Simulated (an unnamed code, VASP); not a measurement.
# CaF2 (Fluorite) in two plane-wave programs

Aim: how closely do two programs agree when they are given the same cell, functional and k mesh? The cell comes out of the VASP series on this material, whose earlier steps may have relaxed, scaled or displaced it; both programs get it as it stands.

Calculated with the unnamed code; plane waves, with VASP 6.6.1 beside it; relaxation of cell and atoms at PBEsol.

## Step 1: The starting structure

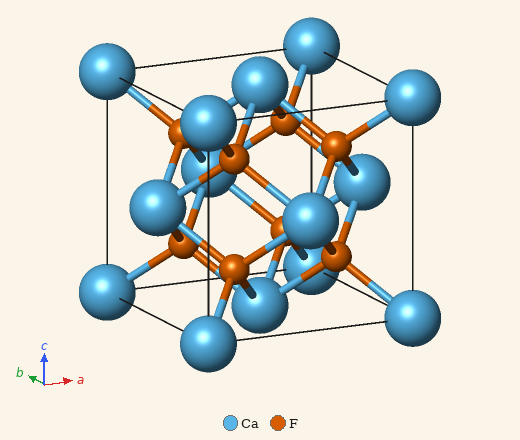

The cell as given, from a free direction (calcium blue, fluorine orange). This picture shows the conventional cell, with its axes. Some periodic images of atoms are drawn too.

As a file:

```xyz
3
Lattice="0.0000 2.7137 2.7137 2.7137 0.0000 2.7137 2.7137 2.7137 0.0000" Properties=species:S:1:pos:R:3 pbc="T T T"
Ca    0.0000    0.0000    0.0000
F     4.0705    4.0705    4.0705
F     1.3568    1.3568    1.3568
```

## Step 2: VASP: relaxation of cell and atoms, PBEsol

The relaxed volume is the usual yardstick between codes: its relative difference is about their pressure difference at one cell divided by the bulk modulus.

Lines of VASP's logs that name or quote its potential files are left out.

INCAR reads:

```
SYSTEM = CaF2
PREC = Accurate
ENCUT = 520
EDIFF = 1E-06
NELM = 100
ISMEAR = 0
SIGMA = 0.03
LREAL = .FALSE.
ALGO = Normal
GGA = PS
NBANDS = 18
LORBIT = 11
LWAVE = .FALSE.
LCHARG = .FALSE.
KPAR = 8
IBRION = 2
NSW = 50
ISIF = 3
EDIFFG = -0.006
```

POSCAR reads:

```
CaF2
1.0
    0.0000000000      2.7136997625      2.7136997625
    2.7136997625      0.0000000000      2.7136997625
    2.7136997625      2.7136997625      0.0000000000
Ca F
1 2
Direct
    0.0000000000      0.0000000000      0.0000000000
    0.7500000000      0.7500000000      0.7500000000
    0.2500000000      0.2500000000      0.2500000000
```

KPOINTS reads:

```
Automatic mesh
0
Gamma
8 8 8
0 0 0
```

Potentials, in the order of the species: Ca_sv and F (PBE family, release 64).

The run is started by

```sh
$ mpirun -np 8 vasp_std
```

Numbers of over 12 decimals in the logs are rounded to 6 here.

The log of the run:

```text
[banner, memory and clock lines left out]
running    8 mpi-ranks, on    1 nodes
 distrk:  each k-point on    1 cores,    8 groups
 distr:  one band on    1 cores,    1 groups

 POSCAR found type information on POSCAR CaF
 POSCAR found :  2 types and       3 ions
|                                                                             |
|           W    W    AA    RRRRR   N    N  II  N    N   GGGG   !!!           |
|           W    W   A  A   R    R  NN   N  II  NN   N  G    G  !!!           |
|           W    W  A    A  R    R  N N  N  II  N N  N  G       !!!           |
|           W WW W  AAAAAA  RRRRR   N  N N  II  N  N N  G  GGG   !            |
|           WW  WW  A    A  R   R   N   NN  II  N   NN  G    G                |
|           W    W  A    A  R    R  N    N  II  N    N   GGGG   !!!           |
|                                                                             |
|     For optimal performance we recommend to set                             |
|       NCORE = 2 up to number-of-cores-per-socket                            |
|     NCORE specifies how many cores store one orbital (NPAR=cpu/NCORE).      |
|     This setting can greatly improve the performance of VASP for DFT.       |
|     The default, NCORE=1 might be grossly inefficient on modern             |
|     multi-core architectures or massively parallel machines. Do your        |
|     Unfortunately you need to use the default for GW and RPA                |
|     calculations (for HF NCORE is supported but not extensively tested      |
|     yet).                                                                   |
|                                                                             |

|                                                                             |
|               ----> ADVICE to this user running VASP <----                  |
|                                                                             |
|     You enforced a specific xc type in the INCAR file but a different       |
|     [... a line on the potential file left out ...]
|     I HOPE YOU KNOW WHAT YOU ARE DOING!                                     |
|                                                                             |

 LDA part: xc-table for (Slater+PW92), standard interpolation
 POSCAR, INCAR and KPOINTS ok, starting setup
 FFT: planning ... GRIDC
 FFT: planning ... GRID_SOFT
 FFT: planning ... GRID
 WAVECAR not read
 entering main loop
       N       E                     dE             d eps       ncg     rms          rms(c)
DAV:   1     0.219402879797E+03    0.21940E+03   -0.13527E+04  1044   0.135E+03
DAV:   2    -0.790243799834E+01   -0.22731E+03   -0.22053E+03  1284   0.364E+02
DAV:   3    -0.186012850478E+02   -0.10699E+02   -0.10669E+02  1144   0.846E+01
DAV:   4    -0.189804939331E+02   -0.37921E+00   -0.37888E+00  1690   0.125E+01
DAV:   5    -0.189839482082E+02   -0.34543E-02   -0.34540E-02  1172   0.132E+00    0.738E+00
DAV:   6    -0.178992907483E+02    0.10847E+01   -0.48225E+00  1094   0.155E+01    0.303E+00
DAV:   7    -0.178875250852E+02    0.11766E-01   -0.13356E-01  1258   0.343E+00    0.165E+00
DAV:   8    -0.178965715817E+02   -0.90465E-02   -0.31638E-02  1290   0.201E+00    0.176E-01
DAV:   9    -0.178996582538E+02   -0.30867E-02   -0.71383E-03  1290   0.595E-01    0.137E-01
DAV:  10    -0.179003303646E+02   -0.67211E-03   -0.14279E-03  1108   0.309E-01    0.151E-02
DAV:  11    -0.179003397535E+02   -0.93889E-05   -0.45425E-05  1444   0.557E-02    0.713E-03
DAV:  12    -0.179003456788E+02   -0.59253E-05   -0.12810E-05  1218   0.266E-02    0.418E-03
DAV:  13    -0.179003454160E+02    0.26278E-06   -0.23407E-06  1142   0.122E-02
   1 F= -.17900345E+02 E0= -.17900345E+02  d E =-.179003E+02
 curvature:   0.00 expect dE= 0.000E+00 dE for cont linesearch  0.000E+00
 trial: gam= 0.00000 g(F)=  0.215E-47 g(S)=  0.847E-08 ort = 0.000E+00 (trialstep = 0.100E+01)
 search vector abs. value=  0.857E-08
 reached required accuracy - stopping structural energy minimisation
```

Parts of OUTCAR (step 2):

```text
ion  position               nearest neighbor table
   1  0.000  0.000  0.000-   2 2.35   3 2.35   2 2.35   2 2.35   2 2.35   3 2.35   3 2.35   3 2.35

  LATTYP: Found a face centered cubic cell.
 ALAT       =     5.4273995250

 Subroutine GETGRP returns: Found 48 space group operations
 (whereof 48 operations were pure point group operations)

The static configuration has the point symmetry O_h .

 Found     29 irreducible k-points:

   k-points           NKPTS =     29   k-points in BZ     NKDIM =     29   number of bands    NBANDS=     18

   dimension x,y,z NGX =    30 NGY =   30 NGZ =   30
   dimension x,y,z NGXF=    60 NGYF=   60 NGZF=   60

   ENCUT  =  520.0 eV  38.22 Ry    6.18 a.u.   7.14  7.14  7.14*2*pi/ulx,y,z

   NELECT =      24.0000    total number of electrons

 k-points in reciprocal lattice and weights: Automatic mesh
   0.00000000  0.00000000  0.00000000       0.002
   0.12500000  0.00000000  0.00000000       0.016
   0.25000000  0.00000000  0.00000000       0.016
   0.37500000  0.00000000  0.00000000       0.016
   0.50000000  0.00000000  0.00000000       0.008
   0.12500000  0.12500000  0.00000000       0.012
   0.25000000  0.12500000  0.00000000       0.047
   0.37500000  0.12500000  0.00000000       0.047
   0.50000000  0.12500000  0.00000000       0.047
[...]
-0.37500000  0.50000000  0.12500000       0.023
  -0.25000000  0.50000000  0.25000000       0.012

 average (electrostatic) potential at core
       1 -45.4485       2 -76.6891       3 -76.6891

 E-fermi :  -0.7285

 k-point     1 :       0.0000    0.0000    0.0000
  band No.  band energies     occupation
    ...
      8      -3.1875      2.00000
      9      -3.1875      2.00000
     10      -1.2424      2.00000
     11      -1.2424      2.00000
     12      -1.2424      2.00000
     13       6.2214      0.00000
     14       8.2106      0.00000
     15       8.2106      0.00000
     16      10.3942      0.00000
     17      10.3942      0.00000
    ...

 k-point     2 :       0.1250    0.0000    0.0000
  band No.  band energies     occupation
    ...
      8      -3.1137      2.00000
      9      -3.0511      2.00000
     10      -1.4326      2.00000
     11      -1.3172      2.00000
     12      -1.3172      2.00000
     13       6.6292      0.00000
     14       8.2465      0.00000
     15       8.2465      0.00000
     16      10.2370      0.00000
     17      10.3512      0.00000
    ...

 k-point     3 :       0.2500    0.0000    0.0000
  band No.  band energies     occupation
    ...
      8      -2.9206      2.00000
      9      -2.7285      2.00000
     10      -1.8295      2.00000
     11      -1.5065      2.00000
     12      -1.5065      2.00000
     13       7.5474      0.00000
     14       8.3315      0.00000
     15       8.3315      0.00000
     16       9.9795      0.00000
     17      10.2477      0.00000
    ...

  Total       -0.0004189     -0.0004189     -0.0004189     -0.0000000      0.0000000      0.0000000
  in kB       -0.0167932     -0.0167932     -0.0167932     -0.0000000      0.0000000      0.0000000
  external PRESSURE =      -0.0167932 kB  Pullay stress =       0.0000000 kB

  energy-cutoff  :      520.00
  volume of cell :       39.97
      direct lattice vectors                 reciprocal lattice vectors
     0.000000000  2.713699763  2.713699763    -0.184250302  0.184250302  0.184250302
     2.713699763  0.000000000  2.713699763     0.184250302 -0.184250302  0.184250302
     2.713699763  2.713699763  0.000000000     0.184250302  0.184250302 -0.184250302

 POSITION                                       TOTAL-FORCE (eV/Angst)
 -----------------------------------------------------------------------------------
      0.00000      0.00000      0.00000        -0.000000     -0.000000     -0.000000
      4.07055      4.07055      4.07055         0.000000     -0.000000      0.000000
      1.35685      1.35685      1.35685        -0.000000      0.000000     -0.000000
 -----------------------------------------------------------------------------------
    total drift:                                0.000000     -0.000000      0.000000

  FREE ENERGIE OF THE ION-ELECTRON SYSTEM (eV)
  ---------------------------------------------------
  free  energy   TOTEN  =       -17.9003454160 eV

  energy  without entropy=      -17.9003454160  energy(sigma->0) =      -17.90034542

 reached required accuracy - stopping structural energy minimisation

 total charge
# of ion       s       p       d       tot
------------------------------------------
    1        2.023   5.870   0.229   8.121
    2        1.731   4.378   0.000   6.109
    3        1.731   4.378   0.000   6.109
--------------------------------------------------
tot          5.485  14.626   0.229  20.340

[... 3 further parts left out ...]
```

## Step 3: unnamed code: relaxation of cell and atoms, PBEsol

The unnamed code runs on its default PAW (the set named soft_2) files.

The same cell, functional, mesh and smearing now go to the unnamed code, which takes its cutoff from its data sets.

input.yaml reads:

```yaml
crystal:
  lattice:
    - [0.0, 2.7136997625, 2.7136997625]
    - [2.7136997625, 0.0, 2.7136997625]
    - [2.7136997625, 2.7136997625, 0.0]
  atoms:
    - { symbol: Ca, position: [0.0, 0.0, 0.0] }
    - { symbol: F, position: [0.75, 0.75, 0.75] }
    - { symbol: F, position: [0.25, 0.25, 0.25] }
hamiltonian:
  xc: pbesol
  pseudopotentials: { kind: paw }
kpoints:
  mp_grid: { grid: [8, 8, 8] }
scf:
  occupations: { method: gaussian, width: 0.03 }
relax:
  f_tol: 0.01
  max_steps: 60
  cell: { stress_tol: 0.05 }
output:
  forces: true
  stress: true
  write_density: true
  write_potential: true
  elf: true
  volumetric_format: npy
```

The run is started by

```sh
$ dft run input.yaml --threads 4 --pin off --max-ram 9216MiB --backend cpu --events-out ev --progress --plain --runs-dir out
```

The log of the run:

```text
Engine: dft, aarch64-unknown-linux-gnu
Pseudopotentials: kind: paw
Pseudopotential: Ca, paw, valence charge 10, recommended cutoff 420 eV (normal), Ca.paw
Pseudopotential: F, paw, valence charge 7, recommended cutoff 420 eV (normal), F.paw
Functional definition: PBEsol
  exchange = pbesol_x
  correlation = pbesol_c
Crystal: 3 atoms, lattice volume = 39.968 Å³
Basis set: ecut = 420 eV, 749 PW (Γ), exchange–correlation on 54×54×54 points (8 copies of the dense FFT grid, shifted against one another)
Bands: 16, of which v1, the nominal top of the filled ones, is band 12 counted from 1 (11 counted from 0)
Symmetry: 48 space group operations
Space group: Fm-3m (ITA 225), of the structure as read, at distance tolerance 3.4e-5 Å
k-points: 29 of 512
Non-local potential: Ca, projectors of the file, l = 0: 3, l = 1: 2, l = 2: 2
Non-local potential: F, projectors of the file, l = 0: 2, l = 1: 2, l = 2: 1
PAW form: soft (Blöchl's): semilocal exchange-correlation on the pseudo side does not see the compensation charge
PAW frozen core: Ca, regenerated for the run's functional, and the local potential with it (the file was generated under x = pbe(κ = 0.804, μ = 0.219515), c = pbe(β = 0.066725))
PAW frozen core: F, regenerated for the run's functional, and the local potential with it (the file was generated under x = pbe(κ = 0.804, μ = 0.219515), c = pbe(β = 0.066725))
PAW one-centre angular grid: Ca, 110 points (default); XC on 64 Gauss nodes
PAW one-centre angular grid: F, 110 points (default); XC on 64 Gauss nodes
Initial density: superposition of atomic densities (neutral atoms: chi_scale 0, normalization atom), corrected by the library's trained network
Initial wavefunctions: pseudopotential atomic-orbital guess
Functional: x = pbesol(κ = 0.804, μ = 0.123457), c = pbesol(β = 0.046)
SCF iter   1: F=—  HF=-3400.902354 eV  |F-HF|=—  |Δ(HF+E_count)|=         —  Δρ=1.36e-2  dr2=4.61e-2  ethr=1.77e-3  ⟨swp⟩=6.8  Hψ=2904  notcnv=0
preconditioner: auto → none  [insulator: Δε(μ)=7.061 eV  Ē_g=18.313 eV  σ=0.030 eV  W_gap=1.00  n_scr=14 (ndim 8)  ℏωp=27.5 eV  f_vac=0.112  D(μ)=0.00/eV (n_scr^D=0)  ε∞_Penn≈3.3]
SCF iter   2: F=—  HF=-3400.889561 eV  |F-HF|=—  |Δ(HF+E_count)|=   1.28e-2  Δρ=5.79e-3  dr2=7.25e-3  ethr=1.92e-4  ⟨swp⟩=2.0  Hψ=1126  notcnv=0
SCF iter   3: F=—  HF=-3400.887355 eV  |F-HF|=—  |Δ(HF+E_count)|=   2.21e-3  Δρ=7.83e-4  dr2=1.70e-4  ethr=3.02e-5  ⟨swp⟩=2.0  Hψ=792  notcnv=0
SCF iter   4: F=—  HF=-3400.887378 eV  |F-HF|=—  |Δ(HF+E_count)|=   2.32e-5  Δρ=2.71e-4  dr2=8.43e-6  ethr=7.10e-7  ⟨swp⟩=2.9  Hψ=809  notcnv=0
SCF iter   5: F=—  HF=-3400.887256 eV  |F-HF|=—  |Δ(HF+E_count)|=   1.22e-4  Δρ=4.21e-5  dr2=5.29e-7  ethr=3.51e-8  ⟨swp⟩=2.9  Hψ=802  notcnv=0
SCF iter   6: F=-3400.887256 eV  HF=-3400.887256 eV  |F-HF|=4.25e-9  |Δ(HF+E_count)|=   7.81e-8  Δρ=5.57e-6  dr2=7.66e-9  ethr=4.17e-10  ⟨swp⟩=7.9  Hψ=2752  notcnv=0
SCF 1 converged in 6 iterations: F = -3400.887256 eV  dr2 = 7.66e-9
  greatest PAW one-centre occupation: 0.996 electrons in one spin orbital (limit 2), on the Ca atom at site 0 (counted from 0), in its partial waves of l = 0
relax step   1: F+E_penalty+E_count = -3400.88725640 eV  Δ(F+E_penalty+E_count) = +0.000e0 eV  max|allowed force component| = 3.277e-18 eV/Å  Δτ_max = 0.0000 Å  P = -0.325 GPa  Ω = 39.968 Å³  (6 SCF iters, dr2 threshold 1.00e-7 eV, accepted)
[...]
relax step   2: F+E_penalty+E_count = -3400.88787014 eV  Δ(F+E_penalty+E_count) = -6.137e-4 eV  max|allowed force component| = 2.698e-17 eV/Å  Δτ_max = 0.0000 Å  P = -0.043 GPa  Ω = 39.848 Å³  energy of the carried Pulay correction = +4.755e-4 eV  (4 SCF iters, dr2 threshold 2.64e-7 eV, accepted)
[...]
relax step   3: F+E_penalty+E_count = -3400.88735679 eV  Δ(F+E_penalty+E_count) = +5.134e-4 eV  max|allowed force component| = 3.084e-17 eV/Å  Δτ_max = 0.0000 Å  P = -0.069 GPa  Ω = 39.848 Å³  stress off target by 6.86e-2 GPa  SCF on the basis re-selected at this cell (its energy is not comparable with the rows above)  (5 SCF iters)
[...]
relax step   4: F+E_penalty+E_count = -3400.88747858 eV  Δ(F+E_penalty+E_count) = -1.218e-4 eV  max|allowed force component| = 3.238e-17 eV/Å  Δτ_max = 0.0000 Å  P = -0.003 GPa  Ω = 39.819 Å³  energy of the carried Pulay correction = +1.153e-4 eV  (4 SCF iters, dr2 threshold 1.18e-8 eV, accepted)
[...]
relax step   5: F+E_penalty+E_count = -3400.88736126 eV  Δ(F+E_penalty+E_count) = +1.173e-4 eV  max|allowed force component| = 3.315e-17 eV/Å  Δτ_max = 0.0000 Å  P = -0.006 GPa  Ω = 39.819 Å³  stress off target by 5.95e-3 GPa  SCF on the basis re-selected at this cell (its energy is not comparable with the rows above)  (5 SCF iters)
basis re-selected at this cell: Δ(F+E_penalty+E_count) = +1.173e-4 eV, ΔP = -0.003 GPa vs the last step (what re-selecting the basis moved, of the pressure what is left beyond the Pulay correction that the steps carried, after the strain that the cell walked since its last selection, with what the two solves' SCF thresholds leave and, on support functions, any second-order correction that the steps lacked; it is no m [...]
SCF converged after 5 iterations
Free energy (F): -3400.887361 eV
Harris-Foulkes:  -3400.887361 eV  (|F-HF|=5.46e-12)
Internal energy: -3400.887361 eV  (E = F + TS)
E sigma→0 (E₀):  -3400.887361 eV
Fermi energy:    7.056458 eV
--- Per-component energies (eV) ---
  E_band       = -182.176486
  E_kinetic    = 692.656535
  E_local      = -1766.848205  (includes V_loc(G=0)·N_el)
  E_nonlocal   = 211.946268
  E_hartree    = 626.070596
  E_xc         = -294.797191
  E_vxc        = -375.420620  (∫ρ·V_xc dr)
  E_paw        = -1224.272355  (= ΣΔE_a)
  E_vpaw       = -196.655628  (= ΣTr[D̂ρ^β])
  E_aug_tail   = 0.004048  (compensation charges beyond the density's cutoff)
  E_ewald      = -1645.850737
  E_core_change = 0.203680  (= ΣΔE_core)
  E_smearing   = -0.000000  (= −TS)
  E_closure    = -0.000000  (closes the sum)
  Σ components = -3400.887361   (vs F -3400.887361, Δ=0.00e0)
--- Forces (eV/Å), atoms counted from 1 ---
  atom   1  Ca     0.00000000    -0.00000000     0.00000000
  atom   2  F      0.00000000    -0.00000000    -0.00000000
  atom   3  F     -0.00000000     0.00000000     0.00000000
  max |Σ_I F_I| component: 4.63e-18 eV/Å
--- Stress (GPa, compression-positive) ---
       -0.005954      -0.000000      -0.000000
       -0.000000      -0.005954      -0.000000
       -0.000000      -0.000000      -0.005954
  P = ⅓ Tr σ = -0.0060 GPa (-0.060 kbar)
--- Band table (eV; the first three rows and the last of 29) ---
  k-point 0: bands = [... 8 lower, 1.2227, 3.1720, 3.1720, 3.1720, 10.6800, 12.6486, 12.6486, 14.8416]
  k-point 1: bands = [... 8 lower, 1.3579, 2.9817, 3.0969, 3.0969, 11.0877, 12.6847, 12.6847, 14.6830]
  k-point 2: bands = [... 8 lower, 1.6810, 2.5850, 2.9070, 2.9070, 12.0040, 12.7699, 12.7699, 14.4264]
  k-point 28: bands = [... 8 lower, 2.3542, 2.3542, 3.1395, 3.3385, 11.8619, 13.2732, 13.4711, 13.4711]
--- Relaxed structure (3 steps of the walk, 3 accepted, 2 SCFs on fresh bases) ---
  F+E_penalty+E_count = -3400.88736126 eV   max|allowed force component| = 3.315e-17 eV/Å   (the final SCF, on the basis selected at the relaxed cell)
  cell:  # Å, volume = 39.8193 Å³
    - [0, 2.710324, 2.710324]
    - [2.710324, 0, 2.710324]
    - [2.710324, 2.710324, 0]
  atoms:
    - { symbol: Ca, position: [0, 0, 0] }
    - { symbol: F, position: [0.750000, 0.750000, 0.750000] }
    - { symbol: F, position: [0.250000, 0.250000, 0.250000] }
```

Elapsed: 2.1 s, on 4 threads of Arm Neoverse V1, shared host; peak memory 0.31 GiB; 6.4 s of CPU time.

## Step 4: Differences

Known differences besides the PAW data sets themselves: both relaxations stop at a tolerance, which leaves soft axes loose, and VASP keeps its plane-wave basis; the cutoff is 420 eV in the unnamed code and 520 eV in VASP; the unnamed code makes its cores anew for this functional, VASP keeps those of its PBE data sets; VASP leaves aspherical gradient terms in its spheres out (LASPH is not set), the unnamed code keeps them; the unnamed code adds a Pulay correction to the stress that steers its cell, VASP none. Total energies have different zeros and are not compared.

The two programs side by side:

```
                                         quantity  unnamed  VASP  difference
                                      volume (Å³)   39.82  39.97     -0.37 %
edge a after relaxation, in the typed setting (Å)   3.833  3.838     -0.13 %
```

The walks stopped with -0.01 GPa left in the unnamed code and 0.00 GPa in VASP; each walk ends within a tolerance, so the volume difference is uncertain by about these residues over the bulk modulus, most in soft cells.

## Step 5: Results

* difference in volume (relaxation of cell and atoms, PBEsol): -0.37 %

In words: The difference in volume is -0.37 % (relaxation of cell and atoms, PBEsol), within the 1.2 % picked in this series as the mark of a large difference, as far as the stopping tolerances let one tell. Differences of this kind measure data sets and numerical settings, not the functional's error against experiment.

[Lines on the potential files, build, host, timing and source positions are cut from VASP's logs without a mark.]

[Logs are printed without paths, hosts, clocks, repeated set-up lines and the standing remarks that a program may print on its own settings, such as how far it seeks lower states.]

[Hosts, paths, dates, database ids (printed as entryN), source tags and the programs' standing remarks are cut or masked in the printed files.]
